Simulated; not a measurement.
# LiF (Fm-3m):Si_F, thermodynamic levels from a 54-atom cell

Wanted: the transition levels of a substitutional impurity in LiF (Fm-3m), from a cell of 54 host atoms with 1 F taken out and 1 Si put in.

Main program and level: unnamed code; place-levels on PBEsol runs: charge-transition levels and formation energies with image-charge correction and potential alignment at the atomic sites; PAW set soft_1.

In doubt: warnings of the run leave room for a lower electronic state (in some of the runs), so energies may not be the lowest and differences between runs may mislead.

**1. The structure**

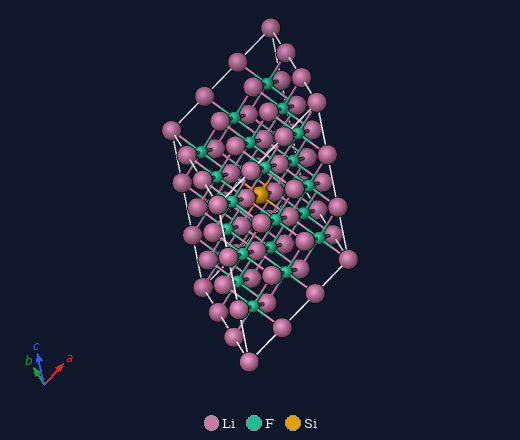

Start, viewed from a free direction; lithium pink, fluorine teal, silicon orange. Bonds to atoms that aren't drawn are left out. Some periodic images of atoms are drawn too.

The cell holds 54 atoms: 27 Li, 26 F and 1 Si. Cell: a = 8.499 Å, b = 8.499 Å, c = 8.499 Å, α = 60.0°, β = 60.0°, γ = 60.0°. It derives from LiF (space group Fm-3m). Nearest the centre at fractional (0.500, 0.500, 0.500): Si28 at 0.00 Å, Li29 at 2.00 Å, Li35 at 2.00 Å, Li51 at 2.00 Å, Li47 at 2.00 Å, Li45 at 2.00 Å, Li33 at 2.00 Å, F12 at 2.83 Å.

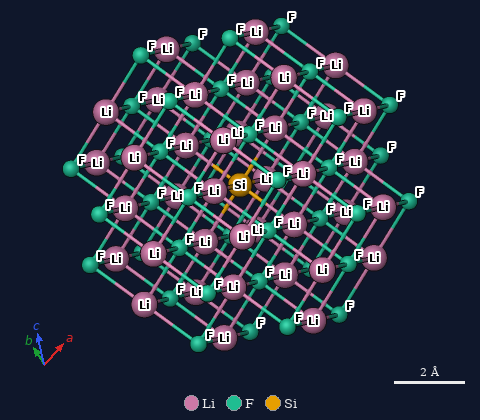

The atoms within 5 Å of the centre.

Known beforehand: the electronic dielectric constant, 2.09, and the static one, 9.46, from a response run on this crystal (DFPT, PBEsol) at that run's own cell.

The cell's shortest repeat is 8.5 Å.

**2. The runs of each charge state**

A transition level is the Fermi level at which two charge states cost the same, so each charge needs its own total energy, at its own relaxed structure.

Random displacements of about 0.05 Å break the site symmetry at the start, so that the relaxation can reach a distorted minimum if there is one. Forces are taken at one point at (¼, ¼, ¼). The cell holds 2 electrons more than the neutral one, with a uniform background that keeps it neutral on the whole. The electron count is odd, so at least one spin is unpaired; this run locks the moment at 1 μB.

The sampling was tested on the host first: at the k-points planned (1x1x1 shifted 0.25 0.25 0.25) its energy lies 0.006 eV an atom from the dense-mesh value, under the bound of 0.02 eV set for this test; that bounds the host's error, not the defect's.

One of the inputs; charge, spin and start change from state to state.

qm2_M1.relax/input.yaml reads:

```yaml
crystal:
  lattice:
    - [0.0, 6.00988155, 6.00988155]
    - [6.00988155, 0.0, 6.00988155]
    - [6.00988155, 6.00988155, 0.0]
  atoms:
    - { symbol: Li, position: [0.0, 0.0, 0.0] }
    - { symbol: F, position: [0.16666667, 0.16666667, 0.16666667] }
[... 7 atom lines left out ...]
    - { symbol: F, position: [0.16666667, 0.5, 0.5] }
[... 1 atom line left out ...]
    - { symbol: F, position: [0.16666667, 0.5, 0.83333333] }
[... 3 atom lines left out ...]
    - { symbol: F, position: [0.16666667, 0.83333333, 0.5] }
    - { symbol: Li, position: [0.0, 0.66666667, 0.66666667] }
[... 4 atom lines left out ...]
    - { symbol: F, position: [0.5, 0.16666667, 0.5] }
[... 1 atom line left out ...]
    - { symbol: F, position: [0.5, 0.16666667, 0.83333333] }
[... 1 atom line left out ...]
    - { symbol: F, position: [0.5, 0.5, 0.16666667] }
[... 1 atom line left out ...]
    - { symbol: Si, position: [0.5, 0.5, 0.5] }
    - { symbol: Li, position: [0.33333333, 0.33333333, 0.66666667] }
    - { symbol: F, position: [0.5, 0.5, 0.83333333] }
[... 1 atom line left out ...]
    - { symbol: F, position: [0.5, 0.83333333, 0.16666667] }
    - { symbol: Li, position: [0.33333333, 0.66666667, 0.33333333] }
    - { symbol: F, position: [0.5, 0.83333333, 0.5] }
    - { symbol: Li, position: [0.33333333, 0.66666667, 0.66666667] }
[... 4 atom lines left out ...]
    - { symbol: F, position: [0.83333333, 0.16666667, 0.5] }
[... 3 atom lines left out ...]
    - { symbol: F, position: [0.83333333, 0.5, 0.16666667] }
    - { symbol: Li, position: [0.66666667, 0.33333333, 0.33333333] }
    - { symbol: F, position: [0.83333333, 0.5, 0.5] }
    - { symbol: Li, position: [0.66666667, 0.33333333, 0.66666667] }
[... 3 atom lines left out ...]
    - { symbol: Li, position: [0.66666667, 0.66666667, 0.33333333] }
[... 2 atom lines left out ...]
    - { symbol: F, position: [0.83333333, 0.83333333, 0.83333333] }
  host:
    repeats: [3, 3, 3]
    atoms:
      - { symbol: Li, position: [0.0, 0.0, 0.0] }
      - { symbol: F, position: [0.5, 0.5, 0.5] }
total_charge: -2
basis:
  ecutwfc: 420
  xc_grid: 2
hamiltonian:
  xc: pbesol
  pseudopotentials: { kind: paw, paw: { folder: soft_1 }, xc_functional: pbe }
kpoints:
  mp_grid: { grid: [1, 1, 1], shift: [0.25, 0.25, 0.25] }
magnetization:
  spin_polarized: true
  initial_magnetization: 1
  spin_locking: { lock_magnetization: hard }
scf:
  occupations: { method: fixed }
  max_iter: 60
output:
  forces: true
  charged_corrections:
    epsilon: 2.09
    static_epsilon: 9.46
    defect_position: [0.5, 0.5, 0.5]
relax:
  f_tol: 0.02
  max_steps: 80
  random_displacement: { amplitude: 0.05, seed: 4989 }
checkpoint:
  write: "../qm2_M1.relax.run"
  compress: false
  write_wavefunctions: true
  write_every: 100000
```

Run with:

```console
> dft run input.yaml --threads 4 --pin off --max-ram 7536MiB --backend cpu --events-out ev --progress --plain --runs-dir out
```

The relaxed structure is kept and the sampling changed to a 2×2×2 shifted mesh.

The run of this state that the levels use, under PBEsol:

qm2_M1.point/input.yaml reads:

```yaml
crystal:
  checkpoint: "../qm2_M1.relax.run"
  host: checkpoint
total_charge: -2
basis:
  ecutwfc: 420
  xc_grid: 2
hamiltonian:
  xc: pbesol
  pseudopotentials: { kind: paw, paw: { folder: soft_1 }, xc_functional: pbe }
kpoints:
  mp_grid: { grid: [2, 2, 2], shift: [0.5, 0.5, 0.5] }
magnetization:
  spin_polarized: true
  initial_magnetization: 1
  spin_locking: { lock_magnetization: hard }
scf:
  occupations: { method: fermi_dirac, width: 0.01 }
  max_iter: 60
output:
  forces: true
  eigenvalues: true
  charged_corrections:
    epsilon: 2.09
    static_epsilon: 9.46
    defect_position: [0.5, 0.5, 0.5]
  eigenstates: { localisation: true }
  populations: true
  efg: {}
checkpoint:
  read: "../qm2_M1.relax.run"
  write: "../qm2_M1.point.run"
  compress: false
  write_wavefunctions: false
  write_every: 100000
```

Relaxations under PBEsol at one point at (¼, ¼, ¼); times on 4 threads of Arm Neoverse V1, shared host:

| charge | moment (μB) | occupations | outcome | steps | largest displacement against the far atoms (Å) | time |
| --- | --- | --- | --- | --- | --- | --- |
| −2 | 1 | fixed | converged | 19 | 0.67 | 2.8 min |
| −1 | 0 | fixed | not converged | - | - | 14 s |
| −1 | 0 | fermi-dirac | converged | 10 | 0.33 | 60 s |
| −1 | 2 | fixed | converged | 9 | 0.32 | 79 s |
| 0 | 1 | fixed | converged | 9 | 0.29 | 3.8 min |
| 0 | 3 | fixed | converged | 5 | 0.29 | 38 s |
| +1 | 0 | fixed | not converged | - | - | 13 s |
| +1 | 0 | fermi-dirac | converged | 21 | 1.42 | 90 s |
| +1 | 2 | fixed | converged | 19 | 0.65 | 2.5 min |

Single points under PBEsol at a 2×2×2 shifted mesh; times on 4 threads of Arm Neoverse V1, shared host:

| charge | moment (μB) | occupations | outcome | time |
| --- | --- | --- | --- | --- |
| −2 | 1 | fermi-dirac | converged | 66 s |
| −1 | 0 | fermi-dirac | converged | 32 s |
| −1 | 2 | fermi-dirac | converged | 66 s |
| 0 | 1 | fermi-dirac | converged | 91 s |
| 0 | 3 | fermi-dirac | converged | 67 s |
| +1 | 0 | fermi-dirac | converged | 29 s |
| +1 | 2 | fermi-dirac | converged | 65 s |

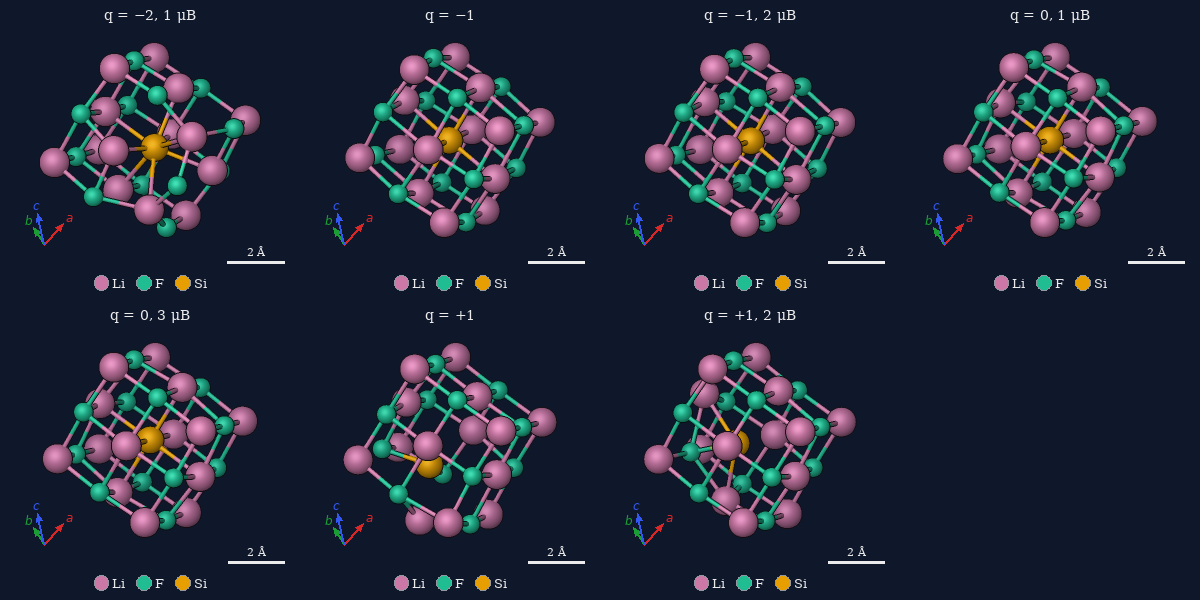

The structures near the centre after relaxation with PBEsol, by charge.

Distances (Å) from Si28 to the nearest atoms after relaxation with PBEsol:

| charge | moment (μB) | 1. | 2. | 3. | 4. | 5. | 6. |
| --- | --- | --- | --- | --- | --- | --- | --- |
| −2 | 1 | Li 2.19 | Li 2.20 | Li 2.26 | Li 2.26 | Li 2.32 | Li 2.33 |
| −1 | 0 | Li 2.25 | Li 2.25 | Li 2.25 | Li 2.25 | Li 2.26 | Li 2.26 |
| −1 | 2 | Li 2.24 | Li 2.25 | Li 2.25 | Li 2.25 | Li 2.25 | Li 2.26 |
| 0 | 1 | Li 2.29 | Li 2.29 | Li 2.29 | Li 2.29 | Li 2.29 | Li 2.30 |
| 0 | 3 | Li 2.29 | Li 2.29 | Li 2.29 | Li 2.29 | Li 2.29 | Li 2.30 |
| +1 | 0 | F 1.87 | F 1.87 | Li 2.20 | Li 2.40 | Li 2.40 | F 2.70 |
| +1 | 2 | F 1.85 | Li 2.26 | Li 2.26 | Li 2.30 | Li 2.42 | Li 2.51 |

**3. Levels against the band edges, PBEsol**

A charged cell interacts with its images and the background, and its potential has another zero than the host's. place-levels removes the first by a point-charge model, screened by the static dielectric constant since the ions have relaxed around the charge, and the second by comparing potentials at atoms far from the defect.

The host is a run of the defect-free crystal in the same cutoffs, grids and k-points, so that basis and sampling errors cancel in part in the differences. The host is run in a cell of 2 atoms on a matching mesh. Its band edges are searched through the zone by a band path, so the gap is smaller than, or equal to, that on the mesh. Chemical potentials are energies per atom of F (F2 molecule) and Si (diamond), run with the same functional and cutoff.

levels.point.yaml reads:

```yaml
host:
  run: host.point.run
states: [qm2_M1.point.run, qm1.point.run, qm1_M2.point.run, q0_M1.point.run, q0_M3.point.run, qp1.point.run, qp1_M2.point.run]
geometry_from:
  qm2_M1.point.run: qm2_M1.relax.run
  qm1.point.run: qm1.relax_smeared.run
  qm1_M2.point.run: qm1_M2.relax.run
  q0_M1.point.run: q0_M1.relax.run
  q0_M3.point.run: q0_M3.relax.run
  qp1.point.run: qp1.relax_smeared.run
  qp1_M2.point.run: qp1_M2.relax.run
chemical_potentials:
  F:
    energy: -797.650638
    dataset: "<sha256 of the dataset>"
  Si:
    energy: -621.49341
    dataset: <sha256 of the dataset>
epsilon: 2.09
static_epsilon: 9.46
vertical:
  - { from: qm2_M1.point.run, to: qm2_M1.point_neutral.run }
  - { from: qm1.point.run, to: qm1.point_neutral.run }
  - { from: qm1_M2.point.run, to: qm1_M2.point_neutral.run }
  - { from: qp1.point.run, to: qp1.point_neutral.run }
  - { from: qp1_M2.point.run, to: qp1_M2.point_neutral.run }
```

Run with:

```console
> dft place-levels levels.point.yaml -- --threads 4 --pin off --max-ram 7536MiB
```

Numbers of over 12 decimals in the logs are rounded to 6 here.

The log of the run:

```text
[... repeated set-up lines and file paths are left out, and long positions are rounded to six places ...]
(+1/0) 5.145 eV above the valence edge, 3.913 eV under the conduction edge
(0/-1) 6.870 eV above the valence edge, 2.187 eV under the conduction edge
(-1/-2) 7.632 eV above the valence edge, 1.426 eV under the conduction edge
formation energy of charge +1: +7.622 eV with the Fermi level at the valence edge
formation energy of charge 0: +12.766 eV with the Fermi level at the valence edge
formation energy of charge -1: +19.637 eV with the Fermi level at the valence edge
formation energy of charge -2: +27.268 eV with the Fermi level at the valence edge
vertical -2 to 0: no energy, since no alignment is typed
  the change from vertical[0].from (qm2_M1.point.run) to vertical[0].to (qm2_M1.point_neutral.run): by its potential at epsilon 2.09 it stands at 0.505 0.448 0.497, with an rms radius of about 1.6 Å (0.9 1.0 0.8 Å across the planes of the cell's vectors); [...]
vertical -1 to 0: no energy, since no alignment is typed
  the change from vertical[1].from (qm1.point.run) to vertical[1].to (qm1.point_neutral.run): by its potential at epsilon 2.09 it stands at 0.498 0.503 0.499, with an rms radius of about 1.4 Å (0.9 0.8 0.8 Å across the planes of the cell's vectors); [...]
vertical -1 to 0: no energy, since no alignment is typed
  the change from vertical[2].from (qm1_M2.point.run) to vertical[2].to (qm1_M2.point_neutral.run): by its potential at epsilon 2.09 it stands at 0.502 0.498 0.497, with an rms radius of about 1.4 Å (0.7 0.7 0.9 Å across the planes of the cell's vectors); [...]
vertical +1 to 0: no energy, since no alignment is typed
  the change from vertical[3].from (qp1.point.run) to vertical[3].to (qp1.point_neutral.run): by its potential at epsilon 2.09 it stands at 0.409 0.593 0.410, with an rms radius of about 2.1 Å (1.3 0.9 1.3 Å across the planes of the cell's vectors); [...]
vertical +1 to 0: no energy, since no alignment is typed
  the change from vertical[4].from (qp1_M2.point.run) to vertical[4].to (qp1_M2.point_neutral.run): by its potential at epsilon 2.09 it stands at 0.448 0.539 0.507, with an rms radius of about 1.5 Å (0.7 0.6 1.1 Å across the planes of the cell's vectors); [...]
  edges by pbesol, gap 9.057 eV; the host is sampled to repeats of 17.00 Å
  the defect's cells are sampled to repeats of 17.00 Å, like sampling
  charge +1: -26994.3719 eV with its correction of +0.473 eV, at epsilon 9.46, aligned at sites: +0.1832 eV, mean over 21 atomic sites at or beyond 4.25 Å from the defect at [0.5000, 0.5000, 0.5000], with -0.000000 for the charge's moments and without [...]
  charge 0: +0.000 eV for its dipole among its images, +0.000 omitted
  charge -1: -26980.3636 eV with its correction of +0.037 eV, at epsilon 9.46, aligned at sites: +0.2535 eV, mean over 21 atomic sites at or beyond 4.25 Å from the defect at [0.5000, 0.5000, 0.5000], with +0.000000 for the charge's moments and without [...]
  charge -2: -26971.7353 eV with its correction of +0.620 eV, at epsilon 9.46, aligned at sites: +0.2705 eV, mean over 21 atomic sites at or beyond 4.25 Å from the defect at [0.5000, 0.5000, 0.5000], with -0.000000 for the charge's moments and without [...]
  charge +1: states[6] (qp1_M2.point.run) stands 0.269 eV higher, with a moment of 2.00 μB against 0.00
  charge 0: states[3] (q0_M1.point.run) stands 0.529 eV higher, with a moment of 1.00 μB against 3.00
  charge -1: states[1] (qm1.point.run) stands 0.556 eV higher, with a moment of 0.00 μB against 2.00
  states[1] (qm1.point.run): levels filled in part (TS 0.011 eV): its energy is of no whole electron's
  of states[5] (qp1.point.run): it parts from the run at its places by a charge that spreads by about 1.3 Å along one vector (1.2 Å or more is wide), by its potential at epsilon 2.09, taken for that of held ions (one typed too small widens it), where the cell [...]
  of states[4] (q0_M3.point.run): its alignment with the host at atomic sites is doubtful: the cell is too small to show whether the defect's potential has decayed: take a larger one
  of states[2] (qm1_M2.point.run): its alignment with the host at atomic sites is doubtful: the cell is too small to show whether the defect's potential has decayed: take a larger one
  of states[0] (qm2_M1.point.run): it parts from the run that its charge is read beside by 2 carriers, of which the mean alone is read, by its potential at epsilon 2.09, taken for that of held ions (one typed too small widens it): that is narrow, but one of [...]
  of states[6] (qp1_M2.point.run): its alignment with the host at atomic sites is doubtful: the cell is too small to show whether the defect's potential has decayed: take a larger one; [...]
  of states[3] (q0_M1.point.run): its alignment with the host at atomic sites is doubtful: the cell is too small to show whether the defect's potential has decayed: take a larger one; of the run under geometry_from: earlier_solves_read_negative
  of states[1] (qm1.point.run): its alignment with the host at atomic sites is doubtful: the cell is too small to show whether the defect's potential has decayed: take a larger one
  of vertical[0].from (qm2_M1.point.run): it parts from the run that its charge is read beside by 2 carriers, of which the mean alone is read, by its potential at epsilon 2.09, taken for that of held ions (one typed too small widens it): that is narrow, but [...]
  of vertical[0].to (qm2_M1.point_neutral.run): it set out from the moments of a save, which an earlier run chose (saved_moments_taken)
  vertical[1].from (qm1.point.run): levels filled in part (TS 0.011 eV): its energy is of no whole electron's
  of vertical[2].to (qm1_M2.point_neutral.run): it set out from the moments of a save, which an earlier run chose (saved_moments_taken)
  of vertical[3].from (qp1.point.run): it parts from the run at its places by a charge that spreads by about 1.3 Å along one vector (1.2 Å or more is wide), by its potential at epsilon 2.09, taken for that of held ions (one typed too small widens it), where [...]
  of vertical[4].to (qp1_M2.point_neutral.run): it set out from the moments of a save, which an earlier run chose (saved_moments_taken)
```

It took 0.75 s on 4 threads of Arm Neoverse V1, shared host.

Levels between the charges placed, in eV above the valence top:

|  | gap (eV) | (+1/0) | (0/−1) | (−1/−2) |
| --- | --- | --- | --- | --- |
| PBEsol | 9.06 | 5.14 | 6.87 | 7.63 |

Corrections by state:

| charge | moment (μB) | image terms and alignment (eV) | band filling (eV) | ε used | over the lowest of its charge, as the program ranks them, band filling apart (eV) |
| --- | --- | --- | --- | --- | --- |
| +1 | 0.0 | 0.473 | - | 9.46 | 0.000 |
| 0 | 3.0 | 0.000 | - | - | 0.000 |
| −1 | 2.0 | 0.037 | - | 9.46 | 0.000 |
| −2 | 1.0 | 0.620 | - | 9.46 | 0.000 |
| +1 | 2.0 | 0.560 | - | 9.46 | 0.269 |
| 0 | 1.0 | 0.000 | - | - | 0.529 |
| −1 | 0.0 | 0.032 | - | 9.46 | 0.556 |

The charged structures listed were also run neutral, and place-levels reads from each pair, by the potential or the spins, how wide the charge is by which they differ; that can be the carrier of either run.

| charge | rms radius (Å) | spread where it is widest against the cell (Å) | wide from (Å) | reading |
| --- | --- | --- | --- | --- |
| +1 | 2.1 | 1.29 | 1.20 | wide |
| −1 | 1.4 | 0.90 | 1.20 | narrow |
| −2 | 1.6 | 1.01 | 1.20 | narrow |

The neutral runs of these pairs need not share the spin of the lowest neutral state, and very wide values only mean spread over the cell.

From the program's caveats on the states, each cut to its opening words:

- charge +1: it parts from the run at its places by a charge that spreads by about 1.3 Å along one vector (1.2 Å or more is wide), by its potential at epsilon 2.09, taken [...]
- charge +1, 0 (3 μB), −1 (2 μB), −2 (1 μB), +1 (2 μB), 0 (1 μB), −1: its alignment with the host at atomic sites is doubtful: the cell is too small to show whether the defect's potential has decayed: take a larger one
- charge +1: the far atoms show a dipole or second moment of the defect's charge, for which the correction takes or leaves out 1.316 eV: further moments aren't read, and [...]
- charge −2 (1 μB): it parts from the run that its charge is read beside by 2 carriers, of which the mean alone is read, by its potential at epsilon 2.09, taken for that of held [...]
- charge −2 (1 μB): the far atoms show a dipole or second moment of the defect's charge, for which the correction takes or leaves out 0.411 eV: further moments aren't read, and [...]
- charge +1 (2 μB): the far atoms show a dipole or second moment of the defect's charge, for which the correction takes or leaves out 0.297 eV: further moments aren't read, and [...]

Chemical potentials of the elements' reference phases, run alike. Formation energies (elemental references), with the Fermi level at the valence top and at the conduction bottom (gap 9.06 eV):

| charge | at valence top (eV) | at conduction bottom (eV) | correction included (eV) |
| --- | --- | --- | --- |
| +1 | 7.62 | 16.68 | 0.47 |
| 0 | 12.77 | 12.77 | 0.00 |
| −1 | 19.64 | 10.58 | 0.04 |
| −2 | 27.27 | 9.15 | 0.62 |

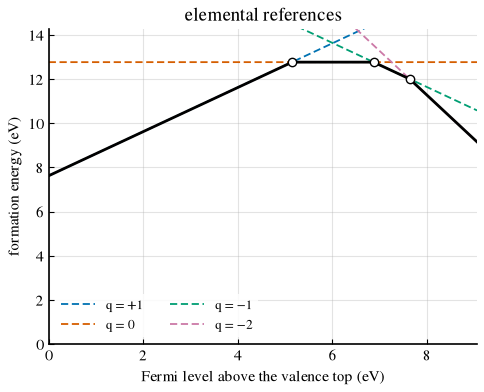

Formation energy against Fermi level; the thick line follows the lowest charge state and circles mark the transition levels.

**4. Summary of results**

```json
{"gap of the host": "9.06 eV (PBEsol)", "level (plus 1/0)": "5.14 eV above the valence top", "level (0/minus 1)": "6.87 eV above the valence top", "level (minus 1/minus 2)": "7.63 eV above the valence top", "lowest of the charges placed, just above the valence top (0.02 eV)": "+1", "lowest of the charges placed, just below the conduction bottom (0.02 eV)": "−2", "lowest formation energy at mid-gap of the charges run, elemental references": "12.15 eV"}
```

What this shows: Of the charges placed (−2, −1, 0 and +1), the lowest changes at 5.14 eV (+1/0), 6.87 eV (0/−1) and 7.63 eV (−1/−2) above the valence top, in a gap of 9.06 eV. Charges above +1 and below −2 were not placed, so these runs say nothing of levels that involve them. States placed: +1 at 0 μB and 2 μB; 0 at 3 μB and 1 μB; −1 at 2 μB and 0 μB; −2 at 1 μB. Other spin states or structures, where not listed, weren't placed. At charge +1 the atom put in ends up to 1.3 Å from its starting place, so the name tells the start alone and the levels can join different sites. Si is taken at its element; compounds, which aren't counted here, bound the chemical potentials and would shift these formation energies. The program doubts the alignment of potentials for at least one state, a sign that the cell is small. Keep in mind: the images are only 8.5 Å apart; PBEsol makes the gap too small and tends to spread out bound carriers; where a gas molecule sets a chemical potential or the host's formation energy, its binding is uncorrected.

[Logs are printed without paths, hosts, clocks, repeated set-up lines and the standing remarks that a program may print on its own settings, such as how far it seeks lower states.]

[Hosts, paths, dates, database ids (printed as entryN), source tags and the programs' standing remarks are cut or masked in the printed files.]

[Where a table of states has a column of steps, it counts the stored structures, which are thinned; the runs took as many ionic steps or more.]

[A defect's name tells the site on which it was built; relaxed atoms can leave that site.]

[For some hosts the program warned that the k-mesh of the response run may be too coarse for force constants and the static dielectric constant; such warnings are not shown here.]
